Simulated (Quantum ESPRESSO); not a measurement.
# TlBr (Pm-3m): zone-centre phonons

Aim: the zone-centre modes of TlBr (Pm-3m).

Method: DFT LDA, scalar-relativistic, plane waves, PseudoDojo norm-conserving pseudopotentials, in Quantum ESPRESSO 7.5.

## Step 1: Starting point

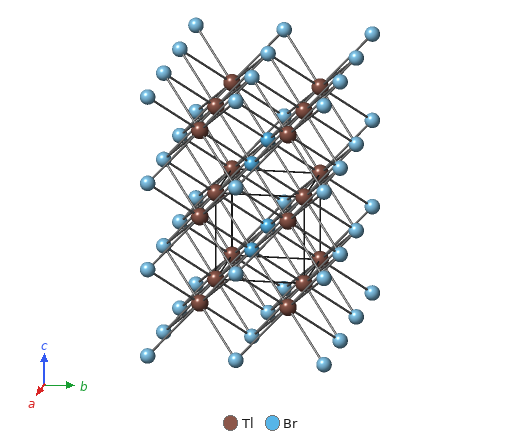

Start, viewed slightly off an axis; thallium brown, bromine blue. 2×1×2 cells are drawn. Some periodic images of atoms are drawn too.

Coordinates:

```cif
data_structure
_symmetry_space_group_name_H-M 'Pm-3m'
_symmetry_Int_Tables_number 221
_cell_length_a 3.9800
_cell_length_b 3.9800
_cell_length_c 3.9800
_cell_angle_alpha 90.000
_cell_angle_beta 90.000
_cell_angle_gamma 90.000
_cell_volume 63.04
loop_
_atom_site_label
_atom_site_type_symbol
_atom_site_symmetry_multiplicity
_atom_site_Wyckoff_symbol
_atom_site_fract_x
_atom_site_fract_y
_atom_site_fract_z
_atom_site_occupancy
Tl1 Tl 1 a 0.00000 0.00000 0.00000 1
Br1 Br 1 b 0.50000 0.50000 0.50000 1
```

## Step 2: A probe with smearing

A cheap run with smearing and empty bands tells whether the crystal has a gap, which decides between fixed occupations and smearing later on.

File probe.in:

```
 &control
    calculation='scf',
    prefix='x',
    outdir='./tmp',
    pseudo_dir='./pseudo',
    tprnfor=.true.,
    tstress=.true.,
    verbosity='high',
 /
 &system
    ibrav=0,
    nat=2,
    ntyp=2,
    ecutwfc=62.0,
    occupations='smearing',
    smearing='gaussian',
    degauss=0.01,
 /
 &electrons
    conv_thr=1.0d-07,
    mixing_beta=0.7,
    electron_maxstep=100,
 /
ATOMIC_SPECIES
 Tl    204.3800  Tl.upf
 Br     79.9040  Br.upf
CELL_PARAMETERS angstrom
     3.980000000    0.000000000    0.000000000
     0.000000000    3.980000000    0.000000000
     0.000000000    0.000000000    3.980000000
ATOMIC_POSITIONS crystal
 Tl     0.000000000   0.000000000   0.000000000
 Br     0.500000000   0.500000000   0.500000000
K_POINTS automatic
 4 4 4 0 0 0
```

The run is started by

```bash
$ OMP_NUM_THREADS=1 mpirun -n 4 pw.x -nk 4 -in probe.in > probe.out
```

The program printed:

```text
[banners, grids, parts of the stress and lines that vanish by symmetry left out]
Program PWSCF v.7.5
     Message from routine setup:
     using ibrav=0 with symmetry is DISCOURAGED, use correct ibrav instead
[...]
kinetic-energy cutoff     =      62.0000  Ry
     charge density cutoff     =     248.0000  Ry
     scf convergence threshold =      1.0E-07
[...]
Exchange-correlation= SLA  PW   NOGX NOGC
                           (   1   4   0   0   0   0   0)
[...]
48 Sym. Ops., with inversion, found
[...]
(     0          1          0      )
                  (     0          0          1      )
[...]
(  0.0000000  1.0000000  0.0000000 )
                  (  0.0000000  0.0000000  1.0000000 )
[...]
(     0         -1          0      )
                  (     0          0          1      )
[...]
(  0.0000000 -1.0000000  0.0000000 )
[...]
(     0          0          1      )
                  (     1          0          0      )
[...]
( -1.0000000  0.0000000  0.0000000 )
                  (  0.0000000  1.0000000  0.0000000 )
[...]
number of k points=    10  Gaussian smearing, width (Ry)=  0.0100
[...]
End of self-consistent calculation
[...]
the Fermi energy is     5.7768 ev
!    total energy              =    -153.02000221 Ry
[...]
convergence has been achieved in   7 iterations
[...]
atom    1 type  1   force =     0.00000000    0.00000000    0.00000000
     atom    2 type  2   force =     0.00000000    0.00000000    0.00000000
[...]
Total force =     0.000000     Total SCF correction =     0.000000
[...]
total   stress  (Ry/bohr**3)                   (kbar)     P=      -26.43
[...]
XML data file, charge density, pseudopotentials, collected wavefunctions

   JOB DONE.
```

Wall time 9 s (4 MPI ranks of Intel Xeon at 2.50GHz (Skylake/Cascade Lake), shared host); 26 s of CPU time.

This step gave:

```
volume per atom   : 31.52 Å³
pressure          : -2.643 GPa
gap on the k-mesh : 1.665 eV
```

A gap of 1.7 eV opens on this mesh, so the crystal is taken as an insulator; the start stands at -2.6 GPa.

## Step 3: Relaxing the cell and atoms

The relaxation runs at a cutoff a fifth above that of the response, since stress converges more slowly with the basis than frequencies do. Forces and stress are brought to rest with tight thresholds.

File relax.in:

```
 &control
    calculation='vc-relax',
    prefix='x',
    outdir='./tmp',
    pseudo_dir='./pseudo',
    tprnfor=.true.,
    tstress=.true.,
    forc_conv_thr=2.0d-05,
    etot_conv_thr=1.0d-07,
    nstep=40,
 /
 &system
    ibrav=0,
    nat=2,
    ntyp=2,
    ecutwfc=74,
    occupations='fixed',
    nbnd=12,
 /
 &electrons
    conv_thr=1.0d-11,
    mixing_beta=0.7,
    electron_maxstep=100,
 /
 &ions
 /
 &cell
    press_conv_thr=0.2,
 /
ATOMIC_SPECIES
 Tl    204.3800  Tl.upf
 Br     79.9040  Br.upf
CELL_PARAMETERS angstrom
     3.980000000    0.000000000    0.000000000
     0.000000000    3.980000000    0.000000000
     0.000000000    0.000000000    3.980000000
ATOMIC_POSITIONS crystal
 Tl     0.000000000   0.000000000   0.000000000
 Br     0.500000000   0.500000000   0.500000000
K_POINTS automatic
 6 6 6 0 0 0
```

The run is started by

```bash
$ OMP_NUM_THREADS=1 mpirun -n 4 pw.x -nk 4 -in relax.in > relax.out
```

The program printed:

```text
[banners, grids, parts of the stress and lines that vanish by symmetry left out]
[banner, memory and clock lines left out]
Program PWSCF v.7.5

[...]
kinetic-energy cutoff     =      74.0000  Ry
     charge density cutoff     =     296.0000  Ry
     scf convergence threshold =      1.0E-11
[...]
energy convergence thresh.=      1.0E-07
     force convergence thresh. =      2.0E-05
     press convergence thresh. =      2.0E-01
     Exchange-correlation= SLA  PW   NOGX NOGC
                           (   1   4   0   0   0   0   0)
[...]
48 Sym. Ops., with inversion, found
[...]
number of k points=    20
[...]
End of self-consistent calculation
[...]
highest occupied, lowest unoccupied level (ev):     4.9667    6.6413
!    total energy              =    -153.02104466 Ry
[...]
convergence has been achieved in  11 iterations
[...]
atom    1 type  1   force =     0.00000000    0.00000000    0.00000000
     atom    2 type  2   force =     0.00000000    0.00000000    0.00000000
     Total force =     0.000000     Total SCF correction =     0.000000
[...]
total   stress  (Ry/bohr**3)                   (kbar)     P=      -27.64
[...]
number of bfgs steps    =   0
[...]
CELL_PARAMETERS (angstrom)
[...]
ATOMIC_POSITIONS (crystal)
Tl               0.0000000000        0.0000000000        0.0000000000
Br               0.5000000000        0.5000000000        0.5000000000
[...]
New effective cutoffs (rho, wfc):  298.71   74.70
[...]
End of self-consistent calculation
[...]
highest occupied, lowest unoccupied level (ev):     5.1623    6.8004
!    total energy              =    -153.02211173 Ry
[...]
convergence has been achieved in   8 iterations
[...]
atom    1 type  1   force =     0.00000000    0.00000000    0.00000000
     atom    2 type  2   force =     0.00000000    0.00000000    0.00000000
     Total force =     0.000000     Total SCF correction =     0.000000
[...]
total   stress  (Ry/bohr**3)                   (kbar)     P=      -24.93
[...]
number of bfgs steps    =   1
[...]
WARNING: bfgs curvature condition failed, Theta= 0.895
[...]
CELL_PARAMETERS (angstrom)
[...]
ATOMIC_POSITIONS (crystal)
Tl               0.0000000000        0.0000000000        0.0000000000
Br               0.5000000000        0.5000000000        0.5000000000
[...]
New effective cutoffs (rho, wfc):  302.99   75.77
[...]
End of self-consistent calculation
[...]
highest occupied, lowest unoccupied level (ev):     5.4646    7.0459
!    total energy              =    -153.02347780 Ry
[...]
convergence has been achieved in   9 iterations
[...]
atom    1 type  1   force =     0.00000000    0.00000000    0.00000000
     atom    2 type  2   force =     0.00000000    0.00000000    0.00000000
     Total force =     0.000000     Total SCF correction =     0.000000
[...]
total   stress  (Ry/bohr**3)                   (kbar)     P=      -20.39
[...]
number of bfgs steps    =   2
[...]
CELL_PARAMETERS (angstrom)
[...]
ATOMIC_POSITIONS (crystal)
[...]
New effective cutoffs (rho, wfc):  309.57   77.41
[...]
End of self-consistent calculation
[...]
atom    2 type  2   force =     0.00000000    0.00000000    0.00000000
     Total force =     0.000000     Total SCF correction =     0.000000
[...]
total   stress  (Ry/bohr**3)                   (kbar)     P=        2.41
[...]
number of bfgs steps    =   4
[...]
CELL_PARAMETERS (angstrom)
[...]
ATOMIC_POSITIONS (crystal)
[...]
New effective cutoffs (rho, wfc):  317.99   79.52
[...]
highest occupied, lowest unoccupied level (ev):     6.5577    7.9299
!    total energy              =    -153.02564078 Ry
[...]
convergence has been achieved in   9 iterations
[...]
atom    1 type  1   force =     0.00000000    0.00000000    0.00000000
     atom    2 type  2   force =     0.00000000    0.00000000    0.00000000
     Total force =     0.000000     Total SCF correction =     0.000000
[...]
total   stress  (Ry/bohr**3)                   (kbar)     P=       -0.21
[...]
number of bfgs steps    =   5
[...]
CELL_PARAMETERS (angstrom)
[...]
ATOMIC_POSITIONS (crystal)
[...]
New effective cutoffs (rho, wfc):  318.11   79.55
[...]
highest occupied, lowest unoccupied level (ev):     6.5673    7.9376
!    total energy              =    -153.02564094 Ry
[...]
convergence has been achieved in   7 iterations
[...]
atom    1 type  1   force =     0.00000000    0.00000000    0.00000000
     atom    2 type  2   force =     0.00000000    0.00000000    0.00000000
     Total force =     0.000000     Total SCF correction =     0.000000
[...]
total   stress  (Ry/bohr**3)                   (kbar)     P=       -0.00
[...]
number of bfgs steps    =   6
[...]
small trust_radius: resetting bfgs history
[...]
CELL_PARAMETERS (angstrom)
[...]
ATOMIC_POSITIONS (crystal)
[...]
New effective cutoffs (rho, wfc):  318.12   79.55
[...]
End of self-consistent calculation
[...]
highest occupied, lowest unoccupied level (ev):     6.5673    7.9376
!    total energy              =    -153.02564094 Ry
[...]
convergence has been achieved in   3 iterations
[...]
atom    1 type  1   force =     0.00000000    0.00000000    0.00000000
     atom    2 type  2   force =     0.00000000    0.00000000    0.00000000
     Total force =     0.000000     Total SCF correction =     0.000000
[...]
total   stress  (Ry/bohr**3)                   (kbar)     P=       -0.00
[...]
bfgs converged in   8 scf cycles and   7 bfgs steps
[...]
End of BFGS Geometry Optimization
     Final enthalpy           =    -153.0256409418 Ry
     File ./tmp/x.bfgs deleted, as requested
[...]
CELL_PARAMETERS (angstrom)
[...]
ATOMIC_POSITIONS (crystal)
Tl               0.0000000000        0.0000000000        0.0000000000
Br               0.5000000000        0.5000000000        0.5000000000
[...]
Final scf calculation at the relaxed structure.
[...]
kinetic-energy cutoff     =      74.0000  Ry
     charge density cutoff     =     296.0000  Ry
     scf convergence threshold =      1.0E-13
[...]
press convergence thresh. =      2.0E-01
     Exchange-correlation= SLA  PW   NOGX NOGC
                           (   1   4   0   0   0   0   0)
[...]
48 Sym. Ops., with inversion, found
[...]
number of k points=    20
[...]
c_bands:  1 eigenvalues not converged
     c_bands:  1 eigenvalues not converged
[...]
End of self-consistent calculation
[...]
highest occupied, lowest unoccupied level (ev):     6.5673    7.9376
!    total energy              =    -153.02563737 Ry
[...]
convergence has been achieved in  12 iterations
[...]
atom    1 type  1   force =     0.00000000    0.00000000    0.00000000
     atom    2 type  2   force =     0.00000000    0.00000000    0.00000000
     Total force =     0.000000     Total SCF correction =     0.000000
[...]
total   stress  (Ry/bohr**3)                   (kbar)     P=        0.01
[...]
XML data file, charge density, pseudopotentials, collected wavefunctions
```

Wall time 3 min (4 MPI ranks).

The steps of the relaxation:

| step | energy less that of the first step (eV) | largest force (eV/Å) | pressure (GPa) | volume (Å³) |
| --- | --- | --- | --- | --- |
| 1 | 0.0000 | 0.0000 | -2.76 | 63.04 |
| 2 | -0.0145 | 0.0000 | -2.49 | 62.16 |
| 3 | -0.0331 | 0.0000 | -2.04 | 60.85 |
| 4 | -0.0530 | 0.0000 | -1.24 | 58.92 |
| 5 | -0.0622 | 0.0000 | 0.24 | 56.16 |
| 6 | -0.0625 | 0.0000 | -0.02 | 56.60 |
| 7 | -0.0625 | 0.0000 | 0.00 | 56.56 |
| 8 | -0.0625 | 0.0000 | 0.00 | 56.56 |
| 9 | -0.0625 | 0.0000 | 0.00 | 56.56 |

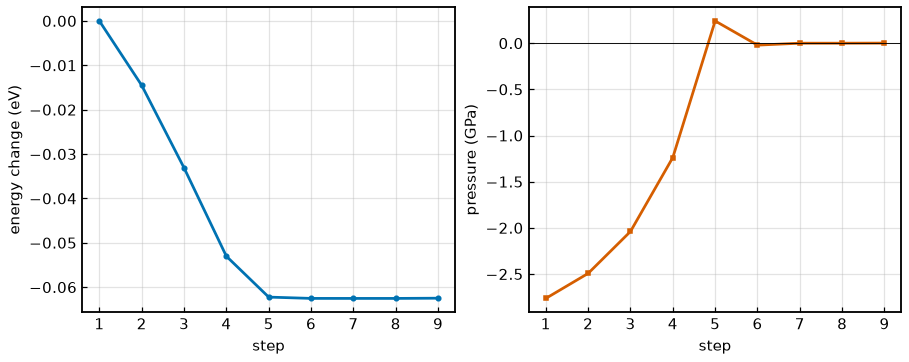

Energy and pressure along the relaxation.

| conventional cell, symmetrised | before | after | change |
| --- | --- | --- | --- |
| a (Å) | 3.980 | 3.839 | -3.6 % |
| b (Å) | 3.980 | 3.839 | -3.6 % |
| c (Å) | 3.980 | 3.839 | -3.6 % |
| volume (Å³/atom) | 31.52 | 28.28 | -10.3 % |

Final coordinates:

```xyz
2
Lattice="3.8386 0.0000 0.0000 0.0000 3.8386 0.0000 0.0000 0.0000 3.8386" Properties=species:S:1:pos:R:3 pbc="T T T"
Tl    0.0000    0.0000    0.0000
Br    1.9193    1.9193    1.9193
```

The last row of the table of steps is pw.x's closing run on a basis chosen anew for the final cell, so its energy can jump.

This step gave:

```yaml
volume_per_atom: 28.28 Å³
pressure: 0.001 GPa
gap_on_the_k_mesh: 1.370 eV
```

The volume changes by -10.3 % from the cell with which this run began.

## Step 4: Ground state

Perturbation theory inherits every error of the wavefunctions, so the threshold is set near the limit of the arithmetic. With a gap, occupations are fixed, which also allows the response to an electric field.

File scf.in:

```
 &control
    calculation='scf',
    prefix='x',
    outdir='./tmp',
    pseudo_dir='./pseudo',
    tprnfor=.true.,
    tstress=.true.,
 /
 &system
    ibrav=0,
    nat=2,
    ntyp=2,
    ecutwfc=62.0,
    occupations='fixed',
    nbnd=12,
 /
 &electrons
    conv_thr=1.0d-12,
    mixing_beta=0.7,
    electron_maxstep=100,
 /
ATOMIC_SPECIES
 Tl    204.3800  Tl.upf
 Br     79.9040  Br.upf
CELL_PARAMETERS angstrom
     3.838590013    0.000000000    0.000000000
     0.000000000    3.838590013    0.000000000
     0.000000000    0.000000000    3.838590013
ATOMIC_POSITIONS crystal
 Tl     0.000000000   0.000000000   0.000000000
 Br     0.500000000   0.500000000   0.500000000
K_POINTS automatic
 6 6 6 0 0 0
```

The run is started by

```bash
$ OMP_NUM_THREADS=1 mpirun -n 4 pw.x -nk 4 -in scf.in > scf.out
```

The program printed:

```text
[banners, grids, parts of the stress and lines that vanish by symmetry left out]
[banner, memory and clock lines left out]
Program PWSCF v.7.5

[...]
kinetic-energy cutoff     =      62.0000  Ry
     charge density cutoff     =     248.0000  Ry
     scf convergence threshold =      1.0E-12
[...]
Exchange-correlation= SLA  PW   NOGX NOGC
                           (   1   4   0   0   0   0   0)
[...]
48 Sym. Ops., with inversion, found
[...]
number of k points=    20
[...]
End of self-consistent calculation
[...]
highest occupied, lowest unoccupied level (ev):     6.5674    7.9376
!    total energy              =    -153.02559361 Ry
[...]
convergence has been achieved in  11 iterations
[...]
atom    1 type  1   force =     0.00000000    0.00000000    0.00000000
     atom    2 type  2   force =     0.00000000    0.00000000    0.00000000
     Total force =     0.000000     Total SCF correction =     0.000000
[...]
total   stress  (Ry/bohr**3)                   (kbar)     P=       -0.16
[...]
XML data file, charge density, pseudopotentials, collected wavefunctions
```

Run time: 16 s. Hardware: 4 MPI ranks; 49 s of CPU time.

This step gave:

```
pressure : -0.016 GPa
```

The cell stands at -0.016 GPa, close enough for phonons.

[end of part 1 of 2]

[Host names and launcher messages were left out of these logs when they were recorded.]

[Logs are printed without paths, hosts, clocks, repeated set-up lines and the standing remarks that a program may print on its own settings, such as how far it seeks lower states.]

[Hosts, paths, dates, database ids (printed as entryN), source tags and the programs' standing remarks are cut or masked in the printed files.]
